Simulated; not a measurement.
# Be4NbMo: a trial structure relaxed

Aim: relax Be4NbMo from this start, MgInCu4 type (F-43m, No. 216), and see where it ends.

The COD entry's cell or inner coordinates are ideal or old and differ from later refinements, so a difference from it is no clean test against experiment.

Computed with an electronic-structure code (DFT PBE, scalar-relativistic, plane waves, PAW, unless a step's input says otherwise).

## (1) The starting structure

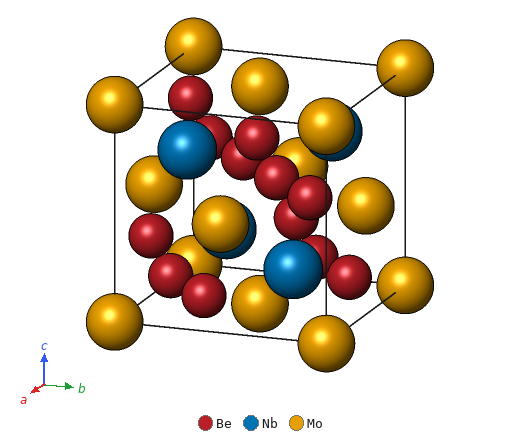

The starting structure, seen slightly off an axis (beryllium red, niobium blue, molybdenum amber). Atoms on the faces are drawn again on the opposite ones. The cell drawn here is the conventional one.

Structure file:

```
Be Nb Mo
1.0
     0.00000    3.18193    3.18193
     3.18193    0.00000    3.18193
     3.18193    3.18193    0.00000
Be Nb Mo
4 1 1
Direct
  0.37500 0.87500 0.37500
  0.37500 0.37500 0.87500
  0.37500 0.37500 0.37500
  0.87500 0.37500 0.37500
  0.75000 0.75000 0.75000
  0.00000 0.00000 0.00000
```

## (2) Probe: one point at the start

File input.yaml:

```yaml
crystal:
  lattice:
    - [0.0, 3.181931093, 3.181931093]
    - [3.181931093, 0.0, 3.181931093]
    - [3.181931093, 3.181931093, 0.0]
  atoms:
    - { symbol: Be, position: [0.375, 0.875, 0.375] }
    - { symbol: Be, position: [0.375, 0.375, 0.875] }
    - { symbol: Be, position: [0.375, 0.375, 0.375] }
    - { symbol: Be, position: [0.875, 0.375, 0.375] }
    - { symbol: Nb, position: [0.75, 0.75, 0.75] }
    - { symbol: Mo, position: [0.0, 0.0, 0.0] }
basis:
  ecutwfc: 420
kpoints:
  mp_grid: { grid: [6, 6, 6] }
hamiltonian:
  xc: pbe
scf:
  occupations: { method: gaussian, width: 0.1 }
  lower_state_search: "off"
output:
  forces: true
  stress: true
  eigenvalues: true
```

On the command line:

```
dft run input.yaml --threads 1 --pin off --max-ram 2560MiB --backend cpu --events-out ev --progress --plain --runs-dir out
```

Output (excerpt; [...] marks lines left out):

```text
Warning: RAYON_NUM_THREADS=1 ignored (pool sized by the plan → 1); use --threads N
[...]
Pseudopotentials: kind: paw
Pseudopotential: Be, paw, valence charge 2, recommended cutoff 420 eV (normal), Be.paw
Pseudopotential: Nb, paw, valence charge 13, recommended cutoff 420 eV (normal), Nb.paw
Pseudopotential: Mo, paw, valence charge 14, recommended cutoff 420 eV (normal), Mo.paw
Functional definition: PBE
[...]
Crystal: 6 atoms, lattice volume = 64.432 Å³
Basis set: ecut = 420 eV, 1243 PW (Γ), exchange–correlation on 64×64×64 points (8 copies of the dense FFT grid, shifted against one another)
Bands: 24, of which v1, the nominal top of the filled ones, is band 18 counted from 1 (17 counted from 0)
Symmetry: 24 space group operations
Space group: F-43m (ITA 216), of the structure as read, at distance tolerance 4.0e-5 Å
k-points: 16 of 216 (time reversal used)
[...]
SCF iter   1: F=—  HF=-9880.888020 eV  |F-HF|=—  |Δ(HF+E_count)|=         —  Δρ=7.43e-3  dr2=5.00e-2  ethr=1.77e-3  ⟨swp⟩=5.2  Hψ=1754  notcnv=0
[...]
SCF iter   6: F=-9880.880020 eV  HF=-9880.880020 eV  |F-HF|=2.85e-9  |Δ(HF+E_count)|=   2.77e-8  Δρ=4.39e-6  dr2=8.89e-9  ethr=2.86e-10  ⟨swp⟩=5.3  Hψ=1241  notcnv=0
[...]
SCF converged after 6 iterations
Free energy (F): -9880.880020 eV
[...]
E sigma→0 (E₀):  -9880.872113 eV
Entropy (-TS):   -0.015813 eV (-2.636 meV/atom)
Fermi energy:    13.218195 eV
[...]
--- Forces (eV/Å), atoms counted from 1 ---
  atom   1  Be     0.09850830    -0.09850830     0.09850830
  atom   2  Be     0.09850830     0.09850830    -0.09850830
  atom   3  Be    -0.09850830    -0.09850830    -0.09850830
  atom   4  Be    -0.09850830     0.09850830     0.09850830
  atom   5  Nb    -0.00000000     0.00000000     0.00000000
  atom   6  Mo     0.00000000    -0.00000000     0.00000000
[...]
--- Stress (GPa, compression-positive) ---
        4.538473       0.000000      -0.000000
       -0.000000       4.538473       0.000000
       -0.000000       0.000000       4.538473
  P = ⅓ Tr σ = 4.5385 GPa (45.385 kbar)
--- Band table (eV; the first three rows and the last of 16) ---
  k-point 0: bands = ["-46.7449", "-40.7069", "-20.8800", "-20.8800", "-20.8800", "-16.8413", "-16.8413", "-16.8413", "4.7852", "10.0828", "10.0828", "10.7136", "10.9763", "10.9763", "10.9763", "11.6561", "11.6561", "11.6561", "16.6493", "16.6493", "18.7573", "19.3570", "19.3570"]
[...]
```

Wall time 2.4 s (1 thread of Arm Neoverse V2, shared host); peak memory 0.34 GiB.

Read-out: pressure 4.5 GPa, largest force 0.17 eV/Å, gap on this mesh none (metal). Stress or forces are large, so a loose relaxation on a coarse mesh comes first.

## (3) Coarse relaxation

input.yaml: that of step 2 with these lines changed.

```diff
@@ -25 +25,6 @@
   eigenvalues: true
+relax:
+  adjacent_minimum: "off"
+  f_tol: 0.04
+  max_steps: 70
+  cell: { stress_tol: 0.4 }
```

On the command line:

```
dft run input.yaml --threads 1 --pin off --max-ram 2560MiB --backend cpu --events-out ev --progress --plain --runs-dir out
```

Output:

```text
Warning: RAYON_NUM_THREADS=1 ignored (pool sized by the plan → 1); use --threads N
Engine: dft, aarch64-unknown-linux-gnu
[... 5 set-up lines as earlier in the session ...]
  parameter kappa = 0.804
  parameter beta = 0.06672455060314922
  exchange = pbe_x(kappa = kappa, mu = beta*pi^2/3)
  correlation = pbe_c(beta = beta)
Crystal: 6 atoms, lattice volume = 64.432 Å³
Basis set: ecut = 420 eV, 1243 PW (Γ), exchange–correlation on 64×64×64 points (8 copies of the dense FFT grid, shifted against one another)
Bands: 24, of which v1, the nominal top of the filled ones, is band 18 counted from 1 (17 counted from 0)
[... 2 set-up lines as earlier in the session ...]
k-points: 16 of 216 (time reversal used)
Non-local potential: Be, projectors of the file, l = 0: 2, l = 1: 2, l = 2: 1
Non-local potential: Nb, projectors of the file, l = 0: 3, l = 1: 2, l = 2: 2, l = 3: 1
Non-local potential: Mo, projectors of the file, l = 0: 3, l = 1: 2, l = 2: 2, l = 3: 1
PAW form: soft (Blöchl's): semilocal exchange-correlation on the pseudo side does not see the compensation charge
PAW one-centre angular grid: Be, 110 points (default); XC on 64 Gauss nodes
PAW one-centre angular grid: Nb, 590 points (default); XC on 64 Gauss nodes
PAW one-centre angular grid: Mo, 590 points (default); XC on 64 Gauss nodes
Initial density: superposition of atomic densities (neutral atoms: chi_scale 0, normalization atom), corrected by the library's trained network
Initial wavefunctions: pseudopotential atomic-orbital guess
Functional: x = pbe(κ = 0.804, μ = 0.2195149727645171), c = pbe(β = 0.06672455060314922)
SCF iter   1: F=—  HF=-9880.888020 eV  |F-HF|=—  |Δ(HF+E_count)|=         —  Δρ=7.43e-3  dr2=5.00e-2  ethr=1.77e-3  ⟨swp⟩=5.2  Hψ=1754  notcnv=0
preconditioner: auto → none  [insulator: Δε(μ)=0.122 eV  Ē_g=5.880 eV  σ=0.100 eV  W_gap=0.59  n_scr=14 (ndim 8)  ℏωp=20.2 eV  f_vac=0.000  D(μ)=2.68/eV (n_scr^D=14)  ε∞_Penn≈12.8]
SCF iter   2: F=—  HF=-9880.880525 eV  |F-HF|=—  |Δ(HF+E_count)|=   7.49e-3  Δρ=2.95e-3  dr2=3.85e-3  ethr=1.43e-4  ⟨swp⟩=1.0  Hψ=512  notcnv=0
SCF iter   3: F=—  HF=-9880.880019 eV  |F-HF|=—  |Δ(HF+E_count)|=   5.06e-4  Δρ=1.28e-3  dr2=6.03e-4  ethr=1.10e-5  ⟨swp⟩=2.1  Hψ=487  notcnv=0
SCF iter   4: F=—  HF=-9880.879963 eV  |F-HF|=—  |Δ(HF+E_count)|=   5.63e-5  Δρ=9.18e-5  dr2=2.52e-6  ethr=1.72e-6  ⟨swp⟩=1.1  Hψ=362  notcnv=0
SCF iter   5: F=—  HF=-9880.880020 eV  |F-HF|=—  |Δ(HF+E_count)|=   5.69e-5  Δρ=1.70e-5  dr2=1.96e-7  ethr=7.19e-9  ⟨swp⟩=2.0  Hψ=512  notcnv=0
SCF iter   6: F=-9880.880020 eV  HF=-9880.880020 eV  |F-HF|=2.85e-9  |Δ(HF+E_count)|=   2.76e-8  Δρ=4.39e-6  dr2=8.90e-9  ethr=2.86e-10  ⟨swp⟩=7.6  Hψ=1388  notcnv=0
SCF 1 converged in 6 iterations: F = -9880.880020 eV  dr2 = 8.90e-9
relax step   1: F+E_penalty+E_count = -9880.88001979 eV  Δ(F+E_penalty+E_count) = +0.000e0 eV  max|allowed force component| = 9.851e-2 eV/Å  Δτ_max = 0.0000 Å  P = +4.538 GPa  Ω = 64.432 Å³  (6 SCF iters, dr2 threshold 1.00e-7 eV, accepted)
Crystal: 6 atoms, lattice volume = 66.863 Å³
Basis set: ecut = 420 eV, 1291 PW (Γ), exchange–correlation on 64×64×64 points (8 copies of the dense FFT grid, shifted against one another)
Initial density: handed on by an earlier stage of this run
Initial wavefunctions: those handed on with the density
iter 1 solved again at ethr=2.20e-4 eV; its pass at ethr=3.10e-3 eV (dr2=7.71e-2 eV) is discarded
SCF iter   1: F=—  HF=-9880.912690 eV  |F-HF|=—  |Δ(HF+E_count)|=         —  Δρ=6.70e-3  dr2=8.10e-2  ethr=2.20e-4  ⟨swp⟩=1.0  Hψ=1946  notcnv=0
preconditioner: auto → none  [insulator: Δε(μ)=0.117 eV  Ē_g=5.680 eV  σ=0.100 eV  W_gap=0.59  n_scr=14 (ndim 8)  ℏωp=19.8 eV  f_vac=0.000  D(μ)=2.92/eV (n_scr^D=26)  ε∞_Penn≈13.1]
SCF iter   2: F=—  HF=-9880.899749 eV  |F-HF|=—  |Δ(HF+E_count)|=   1.29e-2  Δρ=1.80e-3  dr2=3.78e-3  ethr=2.20e-4  ⟨swp⟩=2.1  Hψ=464  notcnv=0
SCF iter   3: F=—  HF=-9880.899463 eV  |F-HF|=—  |Δ(HF+E_count)|=   2.87e-4  Δρ=7.94e-4  dr2=6.60e-4  ethr=1.08e-5  ⟨swp⟩=1.0  Hψ=384  notcnv=0
SCF iter   4: F=—  HF=-9880.899416 eV  |F-HF|=—  |Δ(HF+E_count)|=   4.68e-5  Δρ=1.20e-4  dr2=6.22e-6  ethr=1.89e-6  ⟨swp⟩=1.1  Hψ=386  notcnv=0
SCF iter   5: F=—  HF=-9880.899491 eV  |F-HF|=—  |Δ(HF+E_count)|=   7.53e-5  Δρ=2.54e-5  dr2=3.46e-7  ethr=1.78e-8  ⟨swp⟩=2.2  Hψ=531  notcnv=0
SCF iter   6: F=-9880.899491 eV  HF=-9880.899491 eV  |F-HF|=3.16e-9  |Δ(HF+E_count)|=   2.48e-9  Δρ=4.67e-6  dr2=8.76e-9  ethr=9.88e-10  ⟨swp⟩=2.2  Hψ=1209  notcnv=0
SCF 2 converged in 6 iterations: F = -9880.899491 eV  dr2 = 8.76e-9
relax step   2: F+E_penalty+E_count = -9880.89949103 eV  Δ(F+E_penalty+E_count) = -1.947e-2 eV  max|allowed force component| = 3.385e-2 eV/Å  Δτ_max = 0.0074 Å  P = -2.134 GPa  Ω = 66.863 Å³  energy of the carried Pulay correction = -6.447e-4 eV  (6 SCF iters, dr2 threshold 6.00e-7 eV, accepted)
Crystal: 6 atoms, lattice volume = 66.104 Å³
iter 1 solved again at ethr=1.84e-5 eV; its pass at ethr=3.10e-3 eV (dr2=6.45e-3 eV) is discarded
SCF iter   1: F=—  HF=-9880.906265 eV  |F-HF|=—  |Δ(HF+E_count)|=         —  Δρ=1.89e-3  dr2=6.10e-3  ethr=1.84e-5  ⟨swp⟩=1.0  Hψ=1635  notcnv=0
preconditioner: auto → none  [insulator: Δε(μ)=0.103 eV  Ē_g=5.767 eV  σ=0.100 eV  W_gap=0.53  n_scr=14 (ndim 8)  ℏωp=19.9 eV  f_vac=0.000  D(μ)=3.48/eV (n_scr^D=26)  ε∞_Penn≈12.9]
SCF iter   2: F=—  HF=-9880.905257 eV  |F-HF|=—  |Δ(HF+E_count)|=   1.01e-3  Δρ=5.10e-4  dr2=2.84e-4  ethr=1.74e-5  ⟨swp⟩=2.1  Hψ=471  notcnv=0
SCF iter   3: F=—  HF=-9880.905302 eV  |F-HF|=—  |Δ(HF+E_count)|=   4.52e-5  Δρ=2.30e-4  dr2=5.23e-5  ethr=8.12e-7  ⟨swp⟩=1.0  Hψ=384  notcnv=0
iter 4 did not close the SCF: its close was put off for the readings that it lacked (scf_convergence_deferred on its scf_iter line)
SCF iter   4: F=-9880.905298 eV  HF=-9880.905298 eV  |F-HF|=2.15e-8  |Δ(HF+E_count)|=   3.76e-6  Δρ=3.10e-5  dr2=3.08e-7  ethr=1.50e-7  ⟨swp⟩=1.2  Hψ=387  notcnv=0
iter 5 did not close the SCF: its close was put off for the readings that it lacked (scf_convergence_deferred on its scf_iter line)
SCF iter   5: F=-9880.905298 eV  HF=-9880.905298 eV  |F-HF|=1.24e-8  |Δ(HF+E_count)|=   1.01e-7  Δρ=4.92e-6  dr2=1.53e-8  ethr=8.80e-10  ⟨swp⟩=2.8  Hψ=680  notcnv=0
SCF iter   6: F=-9880.905298 eV  HF=-9880.905298 eV  |F-HF|=2.53e-10  |Δ(HF+E_count)|=   2.70e-9  Δρ=1.41e-6  dr2=6.54e-10  ethr=4.38e-11  ⟨swp⟩=1.1  Hψ=1111  notcnv=0
SCF 3 converged in 6 iterations: F = -9880.905298 eV  dr2 = 6.54e-10
relax step   3: F+E_penalty+E_count = -9880.90529838 eV  Δ(F+E_penalty+E_count) = -5.807e-3 eV  max|allowed force component| = 2.978e-2 eV/Å  Δτ_max = 0.0004 Å  P = -0.174 GPa  Ω = 66.104 Å³  energy of the carried Pulay correction = -4.459e-4 eV  (6 SCF iters, dr2 threshold 6.00e-7 eV, accepted)
Initial wavefunctions: pseudopotential atomic-orbital guess (no wavefunctions were taken with the density)
iter 1 solved again at ethr=3.15e-7 eV; its pass at ethr=3.10e-3 eV (dr2=1.10e-4 eV) is discarded
SCF iter   1: F=—  HF=-9880.905715 eV  |F-HF|=—  |Δ(HF+E_count)|=         —  Δρ=1.06e-4  dr2=3.11e-7  ethr=3.15e-7  ⟨swp⟩=2.5  Hψ=2563  notcnv=0
preconditioner: auto → none  [insulator: Δε(μ)=0.109 eV  Ē_g=5.760 eV  σ=0.100 eV  W_gap=0.56  n_scr=14 (ndim 8)  ℏωp=19.9 eV  f_vac=0.000  D(μ)=3.31/eV (n_scr^D=26)  ε∞_Penn≈12.9]
SCF iter   2: F=—  HF=-9880.905792 eV  |F-HF|=—  |Δ(HF+E_count)|=   7.72e-5  Δρ=5.29e-5  dr2=6.80e-8  ethr=8.89e-10  ⟨swp⟩=2.1  Hψ=628  notcnv=0
iter 3 did not close the SCF: its close was put off for the readings that it lacked (scf_convergence_deferred on its scf_iter line)
SCF iter   3: F=-9880.905794 eV  HF=-9880.905794 eV  |F-HF|=8.94e-9  |Δ(HF+E_count)|=   2.20e-6  Δρ=3.65e-6  dr2=1.70e-9  ethr=1.94e-10  ⟨swp⟩=2.6  Hψ=666  notcnv=0
iter 4 did not close the SCF: its close was put off for the readings that it lacked (scf_convergence_deferred on its scf_iter line)
SCF iter   4: F=-9880.905794 eV  HF=-9880.905794 eV  |F-HF|=1.31e-10  |Δ(HF+E_count)|=   9.84e-9  Δρ=6.09e-7  dr2=1.17e-10  ethr=4.86e-12  ⟨swp⟩=2.0  Hψ=517  notcnv=0
iter 5 did not close the SCF: its close was put off for the readings that it lacked (scf_convergence_deferred on its scf_iter line)
SCF iter   5: F=-9880.905794 eV  HF=-9880.905794 eV  |F-HF|=3.64e-12  |Δ(HF+E_count)|=  1.80e-10  Δρ=1.28e-7  dr2=4.06e-12  ethr=1.00e-12  ⟨swp⟩=1.1  Hψ=393  notcnv=0
SCF iter   6: F=-9880.905794 eV  HF=-9880.905794 eV  |F-HF|=3.64e-12  |Δ(HF+E_count)|=  3.64e-12  Δρ=2.83e-8  dr2=2.44e-13  ethr=1.00e-12  ⟨swp⟩=1.0  Hψ=832  notcnv=0
SCF 4 converged in 6 iterations: F = -9880.905794 eV  dr2 = 2.44e-13
relax step   4: F+E_penalty+E_count = -9880.90579438 eV  Δ(F+E_penalty+E_count) = -4.960e-4 eV  max|allowed force component| = 2.977e-2 eV/Å  Δτ_max = 0.0000 Å  P = -0.171 GPa  Ω = 66.104 Å³  stress off target by 1.71e-1 GPa  SCF on the basis re-selected at this cell (its energy is not comparable with the rows above)  (6 SCF iters)
basis re-selected at this cell: Δ(F+E_penalty+E_count) = -4.960e-4 eV, ΔP = +0.003 GPa vs the last step (what re-selecting the basis moved, of the pressure what is left beyond the Pulay correction that the steps carried, after the strain that the cell walked since its last selection, with what the two solves' SCF thresholds leave and, on support functions, any second-order correction that the steps lacked; it is no measure of the basis error at this ecutwfc). This SCF's stress stands 1.71e-1 GPa from its target on what of the cell is left free (relax.cell.stress_tol is 4.00e-1 GPa) and its largest allowed force component is 2.98e-2 eV/Å (relax.f_tol is 4.00e-2 eV/Å): within both
SCF converged after 6 iterations
Free energy (F): -9880.905794 eV
Harris-Foulkes:  -9880.905794 eV  (|F-HF|=3.64e-12)
Internal energy: -9880.889261 eV  (E = F + TS)
E sigma→0 (E₀):  -9880.897528 eV
Entropy (-TS):   -0.016533 eV (-2.756 meV/atom)
Fermi energy:    12.821079 eV
--- Per-component energies (eV) ---
  E_band       = -214.816766
  E_kinetic    = 917.288596
  E_local      = -2179.437162  (includes V_loc(G=0)·N_el)
  E_nonlocal   = 279.648507
  E_hartree    = 774.869308
  E_xc         = -438.197006
  E_vxc        = -525.244671  (∫ρ·V_xc dr)
  E_paw        = -6512.702731  (= ΣΔE_a)
  E_vpaw       = -256.810718  (= ΣTr[D̂ρ^β])
  E_aug_tail   = 0.000049  (compensation charges beyond the density's cutoff)
  E_ewald      = -2722.358822
  E_smearing   = -0.016533  (= −TS)
  E_closure    = -0.000000  (closes the sum)
  Σ components = -9880.905794   (vs F -9880.905794, Δ=0.00e0)
--- Forces (eV/Å), atoms counted from 1 ---
  atom   1  Be     0.02976523    -0.02976523     0.02976523
  atom   2  Be     0.02976523     0.02976523    -0.02976523
  atom   3  Be    -0.02976523    -0.02976523    -0.02976523
  atom   4  Be    -0.02976523     0.02976523     0.02976523
  atom   5  Nb     0.00000000     0.00000000     0.00000000
  atom   6  Mo    -0.00000000    -0.00000000    -0.00000000
  max |Σ_I F_I| component: 5.78e-17 eV/Å
--- Stress (GPa, compression-positive) ---
       -0.170712      -0.000000      -0.000000
       -0.000000      -0.170712      -0.000000
       -0.000000      -0.000000      -0.170712
  P = ⅓ Tr σ = -0.1707 GPa (-1.707 kbar)
--- Band table (eV; the first three rows and the last of 16) ---
  k-point 0: bands = ["-47.1835", "-41.1774", "-21.3037", "-21.3037", "-21.3037", "-17.2954", "-17.2954", "-17.2954", "4.4875", "9.7956", "9.7956", "10.3910", "10.6326", "10.6326", "10.6326", "11.2980", "11.2980", "11.2980", "16.1479", "16.1479", "18.1857", "18.7839", "18.7839", "18.7839"]
  k-point 1: bands = ["-47.1831", "-41.1780", "-21.3057", "-21.3057", "-21.3044", "-17.2978", "-17.2933", "-17.2933", "4.7887", "9.5111", "9.7523", "9.7523", "10.2546", "10.7128", "10.7128", "11.5376", "11.5376", "12.2881", "16.0157", "16.0157", "17.4158", "18.6141", "18.6141", "18.7710"]
  k-point 2: bands = ["-47.1825", "-41.1791", "-21.3095", "-21.3095", "-21.3056", "-17.3027", "-17.2891", "-17.2891", "5.6138", "8.1425", "9.6655", "9.6655", "10.1827", "10.9305", "10.9305", "12.0847", "12.0847", "12.7758", "15.5453", "15.5453", "15.9788", "17.4052", "17.4052", "19.0411"]
  k-point 15: bands = ["-47.1818", "-41.1804", "-21.3225", "-21.3207", "-21.2916", "-17.3196", "-17.2806", "-17.2770", "7.0575", "7.1313", "9.2642", "9.3244", "10.9236", "10.9419", "12.2991", "12.3883", "12.5961", "12.9688", "13.8389", "14.1511", "14.8518", "15.0026", "17.2277", "17.7310"]
--- Relaxed structure (3 steps of the walk, 3 accepted, 1 SCFs on fresh bases) ---
  F+E_penalty+E_count = -9880.90579438 eV   max|allowed force component| = 2.977e-2 eV/Å   (the final SCF, on the basis selected at the relaxed cell)
  cell:  # Å, volume = 66.1036 Å³
    - [1.6305190505265886e-33, 3.209211945439556, 3.209211945439556]
    - [3.209211945439556, 7.6430580493433856e-34, 3.209211945439556]
    - [3.209211945439556, 3.209211945439556, 1.2738430082238975e-33]
  atoms:
    - { symbol: Be, position: [0.37428878013737515, 0.8771336595878747, 0.3742887801373751] }
    - { symbol: Be, position: [0.37428878013737515, 0.37428878013737515, 0.8771336595878747] }
    - { symbol: Be, position: [0.37428878013737515, 0.37428878013737515, 0.37428878013737515] }
    - { symbol: Be, position: [0.8771336595878747, 0.37428878013737515, 0.3742887801373751] }
    - { symbol: Nb, position: [0.7500000000000001, 0.7500000000000001, 0.7500000000000001] }
    - { symbol: Mo, position: [-1.2777643600657985e-19, -8.185202263645752e-34, 8.234481431535125e-20] }
```

Run time: 12 s. Hardware: 1 thread of Arm Neoverse V2, shared host; peak memory 0.36 GiB.

Relaxation path:

| step | E - E(step 1) (eV/cell) | largest force component (eV/Å) | pressure (GPa) | volume (Å³) |
| --- | --- | --- | --- | --- |
| 1 | 0.0000 | 0.0985 | 4.54 | 64.43 |
| 2 | -0.0195 | 0.0338 | -2.13 | 66.86 |
| 3 | -0.0253 | 0.0298 | -0.17 | 66.10 |
| 4 | -0.0258 | 0.0298 | -0.17 | 66.10 |

Step 1 is the start. Step 4 repeats the geometry before it on a plane-wave basis chosen anew for that cell, so its energy need not be comparable with the rows above.

Lengths and angles in the start's conventional setting:

|  | before | after | change |
| --- | --- | --- | --- |
| a (Å) | 6.364 | 6.418 | +0.9 % |
| b (Å) | 6.364 | 6.418 | +0.9 % |
| c (Å) | 6.364 | 6.418 | +0.9 % |
| volume (Å³/atom) | 10.74 | 11.02 | +2.6 % |
| shortest distance (Å) | 2.250 | 2.256 | +0.3 % |
| space group (0.01 Å) | F-43m | F-43m | same |

The run keeps the 24 symmetry operations of the start, so it could not have lowered the symmetry.

## (4) The relaxation

File input.yaml:

```yaml
crystal:
  lattice:
    - [0.0, 3.2092119454, 3.2092119454]
    - [3.2092119454, 0.0, 3.2092119454]
    - [3.2092119454, 3.2092119454, 0.0]
  atoms:
    - { symbol: Be, position: [0.1228663404, 0.6257112199, 0.6257112199] }
    - { symbol: Be, position: [0.6257112199, 0.6257112199, 0.6257112199] }
    - { symbol: Be, position: [0.6257112199, 0.1228663404, 0.6257112199] }
    - { symbol: Be, position: [0.6257112199, 0.6257112199, 0.1228663404] }
    - { symbol: Nb, position: [0.25, 0.25, 0.25] }
    - { symbol: Mo, position: [0.0, 0.0, 0.0] }
basis:
  ecutwfc: 420
kpoints:
  mp_grid: { grid: [10, 10, 10] }
hamiltonian:
  xc: pbe
scf:
  occupations: { method: gaussian, width: 0.1 }
output:
  forces: true
  stress: true
  eigenvalues: true
relax:
  adjacent_minimum: "off"
  f_tol: 0.01
  max_steps: 80
  cell: { stress_tol: 0.05 }
```

On the command line:

```
dft run input.yaml --threads 1 --pin off --max-ram 2560MiB --backend cpu --events-out ev --progress --plain --runs-dir out
```

Output (excerpt; [...] marks lines left out):

```text
Warning: RAYON_NUM_THREADS=1 ignored (pool sized by the plan → 1); use --threads N
[...]
[... 5 set-up lines as earlier in the session ...]
[...]
Crystal: 6 atoms, lattice volume = 66.104 Å³
Basis set: ecut = 420 eV, 1291 PW (Γ), exchange–correlation on 64×64×64 points (8 copies of the dense FFT grid, shifted against one another)
Bands: 24, of which v1, the nominal top of the filled ones, is band 18 counted from 1 (17 counted from 0)
[... 2 set-up lines as earlier in the session ...]
k-points: 47 of 1000 (time reversal used)
[...]
[... band rows left out ...]
[...]
--- Relaxed structure (2 steps of the walk, 2 accepted, 1 SCFs on fresh bases) ---
  F+E_penalty+E_count = -9880.90260407 eV   max|allowed force component| = 8.869e-3 eV/Å   (the final SCF, on the basis selected at the relaxed cell)
  cell:  # Å, volume = 66.0981 Å³
    - [1.0827665569903126e-34, 3.2091223628603043, 3.2091223628603043]
    - [3.2091223628603043, 5.09537203289559e-34, 3.2091223628603043]
    - [3.2091223628603043, 3.2091223628603043, 5.222756333717979e-34]
  atoms:
    - { symbol: Be, position: [0.12228363635189754, 0.6259054545493673, 0.6259054545493674] }
    - { symbol: Be, position: [0.6259054545493673, 0.6259054545493673, 0.6259054545493673] }
    - { symbol: Be, position: [0.6259054545493673, 0.12228363635189754, 0.6259054545493674] }
    - { symbol: Be, position: [0.6259054545493673, 0.6259054545493673, 0.12228363635189754] }
    - { symbol: Nb, position: [0.24999999999999997, 0.24999999999999997, 0.24999999999999997] }
    - { symbol: Mo, position: [1.850934775310828e-17, 1.849808639890948e-17, 1.8509347753108278e-17] }
```

Run time: 24 s. Hardware: 1 thread of Arm Neoverse V2, shared host; peak memory 0.36 GiB.

Relaxation path:

```
step  E - E(step 1) (eV/cell)  largest force component (eV/Å)  pressure (GPa)  volume (Å³)
   1                   0.0000                          0.0264           -0.02        66.10
   2                  -0.0003                          0.0089            0.00        66.10
   3                  -0.0003                          0.0089            0.00        66.10
```

Step 1 is the start. Step 3 repeats the geometry before it on a plane-wave basis chosen anew for that cell, so its energy need not be comparable with the rows above.

Lengths and angles in the start's conventional setting:

|  | before | after | change |
| --- | --- | --- | --- |
| a (Å) | 6.418 | 6.418 | 0.0 % |
| b (Å) | 6.418 | 6.418 | 0.0 % |
| c (Å) | 6.418 | 6.418 | 0.0 % |
| volume (Å³/atom) | 11.02 | 11.02 | 0.0 % |
| shortest distance (Å) | 2.256 | 2.253 | -0.2 % |
| space group (0.01 Å) | F-43m | F-43m | same |

The run keeps the 24 symmetry operations of the start, so it could not have lowered the symmetry.

(Part 1 of 2 ends here.)
